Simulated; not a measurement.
**Formation energy and levels of the substitutional impurity O_N in AlN (F-43m)**

Wanted: the transition levels of a substitutional impurity in AlN (F-43m), from a cell of 54 host atoms with 1 N taken out and 1 O put in.

Main program and level: unnamed code; place-levels on r2SCAN runs: charge-transition levels and formation energies with image-charge correction and potential alignment at the atomic sites; PAW set soft_1.

**1. Set-up**

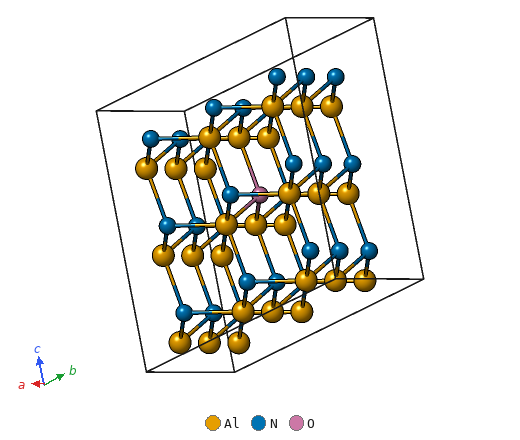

The cell as given, slightly off an axis (aluminium orange, nitrogen blue, oxygen pink).

The cell holds 54 atoms: 27 Al, 26 N and 1 O. Its edges and angles: a = 9.269 Å, b = 9.269 Å, c = 9.269 Å, α = 60.0°, β = 60.0°, γ = 60.0°. It derives from AlN (space group F-43m). Nearest the centre at fractional (0.417, 0.417, 0.417): O28 at 0.00 Å, Al29 at 1.89 Å, Al33 at 1.89 Å, Al45 at 1.89 Å, Al27 at 1.89 Å, N44 at 3.09 Å, N34 at 3.09 Å, N32 at 3.09 Å.

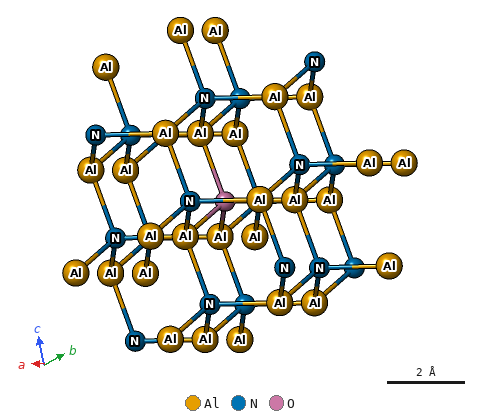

The atoms within 5 Å of the centre.

Structure file:

```xyz
54
Lattice="0.0000 6.5542 6.5542 6.5542 0.0000 6.5542 6.5542 6.5542 0.0000" Properties=species:S:1:pos:R:3 pbc="T T T"
Al    0.0000    0.0000    0.0000
N     1.0924    1.0924    1.0924
Al    2.1847    2.1847    0.0000
N     3.2771    3.2771    1.0924
Al    4.3695    4.3695    0.0000
N     5.4618    5.4618    1.0924
Al    2.1847    0.0000    2.1847
N     3.2771    1.0924    3.2771
Al    4.3695    2.1847    2.1847
N     5.4618    3.2771    3.2771
Al    6.5542    4.3695    2.1847
N     7.6466    5.4618    3.2771
Al    4.3695    0.0000    4.3695
N     5.4618    1.0924    5.4618
Al    6.5542    2.1847    4.3695
N     7.6466    3.2771    5.4618
Al    8.7389    4.3695    4.3695
N     9.8313    5.4618    5.4618
Al    0.0000    2.1847    2.1847
N     1.0924    3.2771    3.2771
Al    2.1847    4.3695    2.1847
N     3.2771    5.4618    3.2771
Al    4.3695    6.5542    2.1847
N     5.4618    7.6466    3.2771
Al    2.1847    2.1847    4.3695
N     3.2771    3.2771    5.4618
Al    4.3695    4.3695    4.3695
O     5.4618    5.4618    5.4618
Al    6.5542    6.5542    4.3695
N     7.6466    7.6466    5.4618
Al    4.3695    2.1847    6.5542
N     5.4618    3.2771    7.6466
Al    6.5542    4.3695    6.5542
N     7.6466    5.4618    7.6466
Al    8.7389    6.5542    6.5542
N     9.8313    7.6466    7.6466
Al    0.0000    4.3695    4.3695
N     1.0924    5.4618    5.4618
Al    2.1847    6.5542    4.3695
N     3.2771    7.6466    5.4618
Al    4.3695    8.7389    4.3695
N     5.4618    9.8313    5.4618
Al    2.1847    4.3695    6.5542
N     3.2771    5.4618    7.6466
Al    4.3695    6.5542    6.5542
N     5.4618    7.6466    7.6466
Al    6.5542    8.7389    6.5542
N     7.6466    9.8313    7.6466
Al    4.3695    4.3695    8.7389
N     5.4618    5.4618    9.8313
Al    6.5542    6.5542    8.7389
N     7.6466    7.6466    9.8313
Al    8.7389    8.7389    8.7389
N     9.8313    9.8313    9.8313
```

The host's dielectric constants go in as inputs: 4.64 for the electrons alone, 8.51 with the ions, computed on the host (DFPT, PBEsol, on the r2SCAN cell), and a cell off the functional's own equilibrium shifts the ionic part.

The cell's shortest repeat is 9.3 Å.

**2. The runs of each charge state**

A transition level is the Fermi level at which two charge states cost the same, so each charge needs its own total energy, at its own relaxed structure.

Each atom starts 0.05 Å or so off its site in a random direction: a symmetric start keeps its symmetry, and would miss off-centre moves and Jahn–Teller distortions. Forces are taken at one point at (¼, ¼, ¼). The cell holds 1 electron more than the neutral one, with a uniform background that keeps it neutral on the whole.

The sampling was tested on the host first: at the k-points planned (1x1x1 shifted 0.25 0.25 0.25) its energy lies 0.045 eV an atom from the dense-mesh value, so the final energies take a denser sampling.

One state's input; the others differ in charge, spin, start and seed, and in occupations where the table says so.

qm1.relax/input.yaml

```yaml
crystal:
  lattice:
    - [0.0, 2.18472995, 2.18472995]
    - [2.18472995, 0.0, 2.18472995]
    - [2.18472995, 2.18472995, 0.0]
  atoms:
    - { symbol: Al, position: [0.0, 0.0, 0.0] }
    - { symbol: "N", position: [0.25, 0.25, 0.25] }
  supercell: [3, 3, 3]
  defects: [{ substitution: { at: 27, symbol: O } }]
total_charge: -1
basis:
  ecutwfc: 500
  xc_grid: 2
hamiltonian:
  xc: r2scan
  pseudopotentials: { kind: paw, paw: { folder: soft_1 } }
kpoints:
  mp_grid: { grid: [1, 1, 1], shift: [0.25, 0.25, 0.25] }
scf:
  occupations: { method: fixed }
  max_iter: 80
output:
  forces: true
  charged_corrections: { epsilon: 4.64, static_epsilon: 8.51 }
relax:
  f_tol: 0.02
  max_steps: 80
  random_displacement: { amplitude: 0.05, seed: 6786 }
checkpoint:
  write: "../qm1.relax.run"
  compress: false
  write_wavefunctions: true
  write_every: 100000
```

Started as:

```sh
> dft run input.yaml --threads 4 --pin off --max-ram 7536MiB --backend cpu --events-out ev --progress --plain --runs-dir out
```

Defect states can disperse in a cell of this size, so the energy is taken again at a 2×2×2 shifted mesh, on the relaxed structure.

The run of this state that the levels use, under r2SCAN:

qm1.point/input.yaml

```yaml
crystal:
  checkpoint: "../qm1.relax.run"
  host: checkpoint
total_charge: -1
basis:
  ecutwfc: 500
  xc_grid: 2
hamiltonian:
  xc: r2scan
  pseudopotentials: { kind: paw, paw: { folder: soft_1 } }
kpoints:
  mp_grid: { grid: [2, 2, 2], shift: [0.5, 0.5, 0.5] }
scf:
  occupations: { method: fermi_dirac, width: 0.01 }
  max_iter: 80
output:
  forces: true
  eigenvalues: true
  charged_corrections:
    epsilon: 4.64
    static_epsilon: 8.51
    defect_position: [0.416667, 0.416667, 0.416667]
  eigenstates: { localisation: true }
  populations: true
  band_densities: [{ bands: [v1, v1] }, { bands: [c1, c1] }]
  write_density: true
  write_potential: true
  volumetric_format: npy
checkpoint:
  read: "../qm1.relax.run"
  write: "../qm1.point.run"
  compress: false
  write_wavefunctions: false
  write_every: 100000
```

Relaxations under r2SCAN at one point at (¼, ¼, ¼); times on 4 threads of Arm Neoverse V1, shared host:

```tsv
charge	moment (μB)	occupations	outcome	steps	largest displacement against the far atoms (Å)	time
−1	0	fixed	converged	7	0.07	61 s
0	1	fixed	converged	7	0.12	2.3 min
+1	0	fixed	converged	6	0.07	51 s
−1	2	fixed	converged	9	0.15	2.8 min
```

Single points under r2SCAN at a 2×2×2 shifted mesh; times on 4 threads of Arm Neoverse V1, shared host:

```tsv
charge	moment (μB)	occupations	outcome	time
−1	0	fermi-dirac	converged	57 s
0	1	fermi-dirac	converged	1.9 min
+1	0	fermi-dirac	converged	48 s
−1	2	fermi-dirac	converged	2 min
```

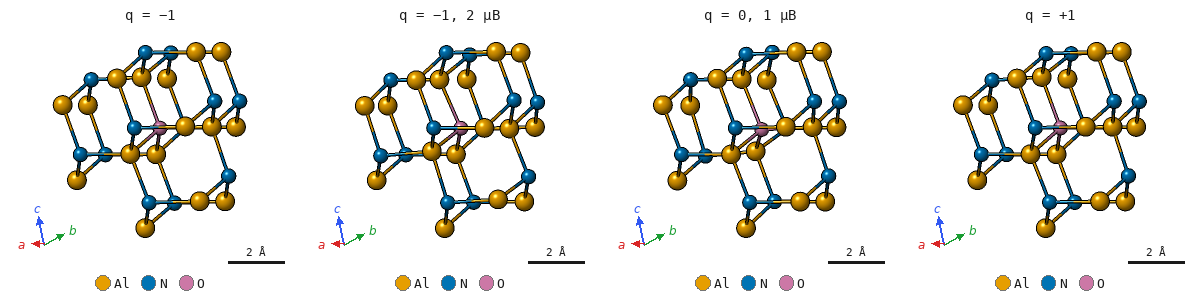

The structures near the centre after relaxation with r2SCAN, by charge.

Distances (Å) from O28 to the nearest atoms after relaxation with r2SCAN:

```tsv
charge	moment (μB)	1.	2.	3.	4.	5.	6.
−1	0	Al 1.94	Al 1.94	Al 1.94	Al 1.95	N 3.08	N 3.09
−1	2	Al 1.85	Al 1.92	Al 1.92	Al 2.01	N 2.93	N 2.97
0	1	Al 1.89	Al 1.89	Al 1.99	Al 1.99	N 3.00	N 3.00
+1	0	Al 1.96	Al 1.96	Al 1.96	Al 1.97	N 3.08	N 3.08
```

**3. place-levels, r2SCAN**

A charged cell interacts with its images and the background, and its potential has another zero than the host's. place-levels removes the first by a point-charge model, screened by the static dielectric constant since the ions have relaxed around the charge, and the second by comparing potentials at atoms far from the defect.

The host is a run of the defect-free crystal in the same cutoffs, grids and k-points, so that basis and sampling errors cancel in part in the differences. The host is run in a cell of 2 atoms on a matching mesh. Its band edges are searched through the zone by a band path, so the gap is smaller than, or equal to, that on the mesh. Chemical potentials are energies per atom of N (N2 molecule) and O (O2 molecule), run with the same functional and cutoff.

levels.point.yaml

```yaml
host:
  run: host.point.run
states: [qm1.point.run, q0_M1.point.run, qp1.point.run, qm1_M2.point.run]
geometry_from:
  qm1.point.run: qm1.relax.run
  q0_M1.point.run: q0_M1.relax.run
  qp1.point.run: qp1.relax.run
  qm1_M2.point.run: qm1_M2.relax.run
  host.point.run: host.relax.run
chemical_potentials:
  "N":
    energy: -384.814403
    dataset: "<sha256 of the dataset>"
  O:
    energy: -565.989614
    dataset: <sha256 of the dataset>
epsilon: 4.64
static_epsilon: 8.51
vertical:
  - { from: qm1.point.run, to: qm1.point_neutral.run }
  - { from: qp1.point.run, to: qp1.point_neutral.run }
  - { from: qm1_M2.point.run, to: qm1_M2.point_neutral.run }
```

Started as:

```sh
> dft place-levels levels.point.yaml -- --threads 4 --pin off --max-ram 7536MiB
```

Numbers of over 12 decimals in the logs are rounded to 6 here.

The log of the run:

```text
[... repeated set-up lines and file paths are left out, and long positions are rounded to six places ...]
(+1/0) 4.282 eV above the valence edge, in the conduction band; not on the lower envelope
(0/-1) 3.918 eV above the valence edge (+4.460 eV without the band-filling correction), 0.000 eV under the conduction edge; not on the lower envelope
(+1/-1) 4.100 eV above the valence edge (+4.371 eV without the band-filling correction), in the conduction band: charges between them are lowest nowhere
formation energy of charge +1: -4.474 eV with the Fermi level at the valence edge
formation energy of charge 0: -0.192 eV with the Fermi level at the valence edge
formation energy of charge -1: +3.727 eV with the Fermi level at the valence edge
vertical -1 to 0: no energy, since no alignment is typed
  the change from vertical[0].from (qm1.point.run) to vertical[0].to (qm1.point_neutral.run): by its potential at epsilon 4.64 it stands at 0.395 0.398 0.400, with an rms radius of about 4.5 Å (2.6 2.6 2.6 Å across the planes of the cell's vectors); [...]
vertical +1 to 0: no energy, since no alignment is typed
  the change from vertical[1].from (qp1.point.run) to vertical[1].to (qp1.point_neutral.run): by its potential at epsilon 4.64 it stands at 0.388 0.388 0.388, with an rms radius of about 4.6 Å (2.6 2.6 2.6 Å across the planes of the cell's vectors); [...]
vertical -1 to 0: no energy, since no alignment is typed
  the change from vertical[2].from (qm1_M2.point.run) to vertical[2].to (qm1_M2.point_neutral.run): by its potential at epsilon 4.64 it stands at 0.563 0.420 0.421, with an rms radius of about 2.6 Å (1.2 1.6 1.6 Å across the planes of the cell's vectors); [...]
  edges by r2scan, gap 3.918 eV; the host is sampled to repeats of 18.54 Å
  the defect's cells are sampled to repeats of 18.54 Å, like sampling
  charge +1: -25260.1836 eV with its correction of +0.284 eV, at epsilon 8.51, aligned at sites: -0.0116 eV, mean over 19 atomic sites at or beyond 4.63 Å from the host's site at [0.4168, 0.4168, 0.4168] by the defect at [0.4167, 0.4167, 0.4167], with [...]
  charge 0: +0.000 eV for its dipole among its images, +0.000 omitted
  charge -1: -25238.0406 eV with its correction of +0.131 eV, at epsilon 8.51, aligned at sites: +0.1644 eV, mean over 19 atomic sites at or beyond 4.63 Å from the host's site at [0.4168, 0.4168, 0.4168] by the defect at [0.4167, 0.4167, 0.4167], with [...]
  charge -1: states[3] (qm1_M2.point.run) stands 0.479 eV higher, with a moment of 2.00 μB against 0.00
  of states[2] (qp1.point.run): how wide its charge is, is not read beside other atoms or cores, and a band state would take no correction. [...]
  of states[1] (q0_M1.point.run): its alignment with the host at atomic sites is doubtful: the mean over the far sites moves by -0.1256 eV from their farther parts to their nearer, more than 0.05 eV. [...]
  of states[0] (qm1.point.run): how wide its charge is, is not read beside other atoms or cores, and a band state would take no correction. [...]
  of states[3] (qm1_M2.point.run): it parts from the run at its places by a charge that spreads by about 1.6 Å along one vector (1.3 Å or more is wide), by its potential at epsilon 4.64, taken for that of held ions (one typed too small widens it), where the [...]
  of vertical[0].from (qm1.point.run): its displacements don't fall off away from the defect: farther atoms stand 0.026 Å off the host's places. [...]
  of vertical[0].to (qm1.point_neutral.run): its displacements don't fall off away from the defect: farther atoms stand 0.026 Å off the host's places. [...]
  of vertical[1].from (qp1.point.run): it parts from the run at its places by a charge that spreads by about 2.6 Å along one vector (1.3 Å or more is wide), by its potential at epsilon 4.64, taken for that of held ions (one typed too small widens it), where [...]
  of vertical[1].to (qp1.point_neutral.run): its moments are held at its close (magnetization.spin_locking), by a field of 0.195 eV a Bohr magneton, and its energy and levels are of the state that this holds: a run that lets them go can end lower; [...]
  of vertical[2].from (qm1_M2.point.run): stability_check_not_made; [...]
  of vertical[2].to (qm1_M2.point_neutral.run): stability_check_not_made
```

It took 0.47 s on 4 threads of Arm Neoverse V1, shared host.

Levels between the charges placed, in eV above the valence top:

```tsv
	gap (eV)	(+1/0)	(0/−1)
r2SCAN	3.92	4.28	3.92
```

Corrections by state:

```tsv
charge	moment (μB)	image terms and alignment (eV)	band filling (eV)	ε used	over the lowest of its charge, as the program ranks them, band filling apart (eV)
+1	0.0	0.284	-	8.51	0.000
0	1.0	0.000	-	-	0.000
−1	0.0	0.131	-0.541	8.51	0.000
−1	2.0	0.184	-	8.51	0.479
```

The charged structures listed were also run neutral, and place-levels reads from each pair, by the potential or the spins, how wide the charge is by which they differ; that can be the carrier of either run.

```tsv
charge	rms radius (Å)	spread where it is widest against the cell (Å)	wide from (Å)	reading
+1	4.6	2.63	1.31	wide
−1	4.5	2.62	1.31	wide
```

The neutral runs of these pairs need not share the spin of the lowest neutral state, and very wide values only mean spread over the cell.

From the program's caveats on the states, each cut to its opening words:

- charge +1, −1: how wide its charge is, is not read beside other atoms or cores, and a band state would take no correction
- charge +1: its alignment with the host at atomic sites is doubtful: the mean over the far sites moves by -0.1522 eV from their farther parts to their nearer, more than [...]
- charge 0 (1 μB): its alignment with the host at atomic sites is doubtful: the mean over the far sites moves by -0.1256 eV from their farther parts to their nearer, more than [...]
- charge 0 (1 μB), −1 (2 μB): flagged: stability check not made
- charge −1: a band-filling correction moves a carrier to the host's band edge, which changes its energy by -0.541 eV
- charge −1: its alignment with the host at atomic sites is doubtful: the mean over the far sites moves by -0.1214 eV from their farther parts to their nearer, more than [...]
- charge −1: the host's ions (past the first shell or, of a walk that freed a part, those that it held) aren't shown at rest: they stand up to 0.031 Å off their sites, 0.20 [...]
- charge −1: its displacements don't fall off away from the defect: farther atoms stand 0.026 Å off the host's places
- charge −1 (2 μB): it parts from the run at its places by a charge that spreads by about 1.6 Å along one vector (1.3 Å or more is wide), by its potential at epsilon 4.64, taken [...]
- charge −1 (2 μB): its alignment with the host at atomic sites is doubtful: the mean over the far sites moves by -0.0885 eV from their farther parts to their nearer, more than [...]

The host's formation energy from the elements is -1.603 eV per atom; it sets how far the chemical potentials can move.

Limit set by the element alone; other compounds of these elements are not counted. Chemical potentials from the elements' reference states: Al 0.00 eV, N -3.21 eV, O 0.00 eV. Formation energies (Al-rich), with the Fermi level at the valence top and at the conduction bottom (gap 3.92 eV):

```tsv
charge	at valence top (eV)	at conduction bottom (eV)	correction included (eV)
+1	-7.68	-3.76	0.28
0	-3.40	-3.40	0.00
−1	0.52	-3.40	-0.41
```

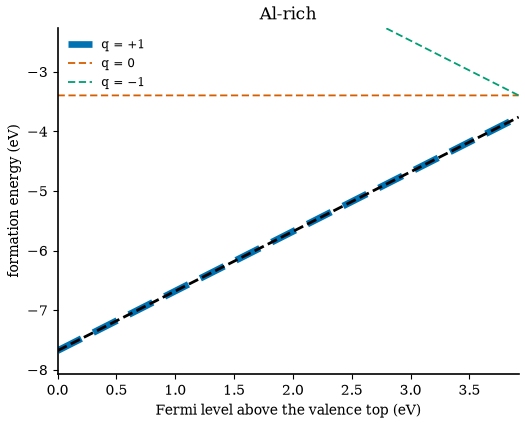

Formation energy against Fermi level; the thick line follows the lowest charge state.

Limit set by the element alone; other compounds of these elements are not counted. Chemical potentials from the elements' reference states: N 0.00 eV, Al -3.21 eV, O 0.00 eV. Formation energy by charge state (N-rich; gap 3.92 eV):

```tsv
charge	at valence top (eV)	at conduction bottom (eV)	correction included (eV)
+1	-4.47	-0.56	0.28
0	-0.19	-0.19	0.00
−1	3.73	-0.19	-0.41
```

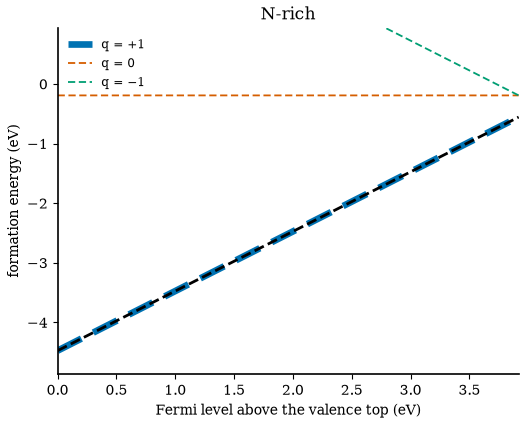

Formation energy against Fermi level; the thick line follows the lowest charge state.

The charge transition levels (eV, zero at the valence-band top of the host):

```tsv
	conduction bottom	valence top
O_N	3.92	0.00
```

```tsv
	level	energy (eV)
O_N	(+1/−1)	4.10
```

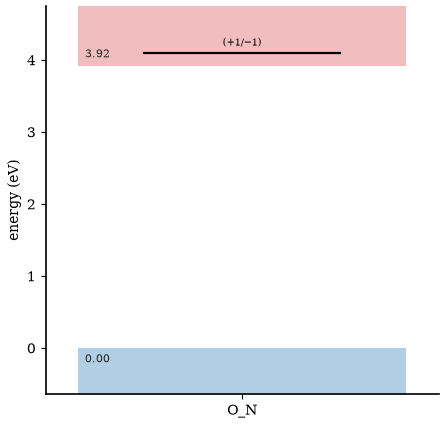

Charge transition levels. Shaded: valence and conduction bands.

**4. Effect of the sampling**

The relaxations' own energies give the levels at their sampling, for comparison.

levels.relax_mesh.yaml

```yaml
host:
  run: host.relax.run
states: [qm1.relax.run, q0_M1.relax.run, qp1.relax.run, qm1_M2.relax.run]
chemical_potentials:
  "N":
    energy: -384.814403
    dataset: "<sha256 of the dataset>"
  O:
    energy: -565.989614
    dataset: <sha256 of the dataset>
```

Started as:

```sh
> dft place-levels levels.relax_mesh.yaml -- --threads 4 --pin off --max-ram 7536MiB
```

The log of the run:

```text
(+1/0) 4.267 eV above the valence edge, in the conduction band
[...]
formation energy of charge +1: -4.497 eV with the Fermi level at the valence edge
formation energy of charge 0: -0.230 eV with the Fermi level at the valence edge
formation energy of charge -1: +4.228 eV with the Fermi level at the valence edge
  edges by r2scan, gap 3.870 eV; the host is sampled to repeats of 9.27 Å
[... the lines on each state left out ...]
```

Wall time 0.14 s (4 threads).

Levels between neighbouring charges, in eV above the valence top:

```tsv
	gap (eV)	(+1/0)	(0/−1)
one point at (¼, ¼, ¼)	3.87	4.27	4.46
a 2×2×2 shifted mesh	3.92	4.28	3.92
```

Going from one point at (¼, ¼, ¼) to a 2×2×2 shifted mesh moves the levels that carry no band-filling term by up to 0.01 eV and formation energies against the elements by up to 0.50 eV; band-filling terms, which differ between samplings, are in these energies.

**5. What came out**

```yaml
gap_of_the_host: 3.92 eV (r2SCAN)
level_plus_1_over_0: 4.28 eV above the valence top, past the conduction bottom, not a change between lowest states
level_0_minus_1: 3.92 eV above the valence top, at the conduction bottom, not a change between lowest states (4.46 eV above the valence top without the band-filling term)
lowest_of_the_charges_placed_just_above_the_valence_top_0p02_ev: +1
lowest_of_the_charges_placed_just_below_the_conduction_bottom_0p02_ev: +1
lowest_formation_energy_at_mid_gap_of_the_charges_run_al_rich: -5.72 eV
lowest_formation_energy_at_mid_gap_of_the_charges_run_n_rich: -2.51 eV
standing_of_these_levels: doubtful, see below
```

Of the charges placed (−1, 0 and +1), +1 is the lowest from 0.02 eV above the valence top to 0.02 eV below the conduction bottom, a gap of 3.92 eV. A neutral run at a charged structure lies 0.17 eV below the neutral state placed. Unless it holds a band carrier, charge 0 isn't at its lowest here, and with that energy the steps would read (+1/0) 4.11 eV and (0/−1) 4.09 eV, which can change which charges are lowest. Charges above +1 were not placed, so these runs say nothing of levels that involve them. States placed: +1 at 0 μB; 0 at 1 μB; −1 at 0 μB and 2 μB. Other spin states or structures, where not listed, weren't placed. The program finds carriers beyond a band edge of the host and adds a band-filling term at charge −1 (-0.54 eV); steps to such a charge show no bound level, and a defect level inside a band would be read the same way. O is taken at its element; compounds, which aren't counted here, bound the chemical potentials and would shift these formation energies. The lowest formation energy (Al-rich and N-rich) is negative across the gap, so the defect would form by itself: these chemical potentials lie beyond what competing compounds allow, or the host is unstable against it. Going from one point at (¼, ¼, ¼) to a 2×2×2 shifted mesh moves the levels that carry no band-filling term by up to 0.01 eV and formation energies against the elements by up to 0.50 eV; band-filling terms, which differ between samplings, are in these energies. The program doubts the alignment of potentials for at least one state, a sign that the cell is small. Limits: r2SCAN makes the gap too small and tends to spread out bound carriers; where a gas molecule sets a chemical potential or the host's formation energy, its binding is uncorrected; force components of up to 0.35 eV/Å remain in a run at the final settings.

[Logs are printed without paths, hosts, clocks, repeated set-up lines and the standing remarks that a program may print on its own settings, such as how far it seeks lower states.]

[Hosts, paths, dates, database ids (printed as entryN), source tags and the programs' standing remarks are cut or masked in the printed files.]

[Where a table of states has a column of steps, it counts the stored structures, which are thinned; the runs took as many ionic steps or more.]

[A defect's name tells the site on which it was built; relaxed atoms can leave that site.]

[For some hosts the program warned that the k-mesh of the response run may be too coarse for force constants and the static dielectric constant; such warnings are not shown here.]
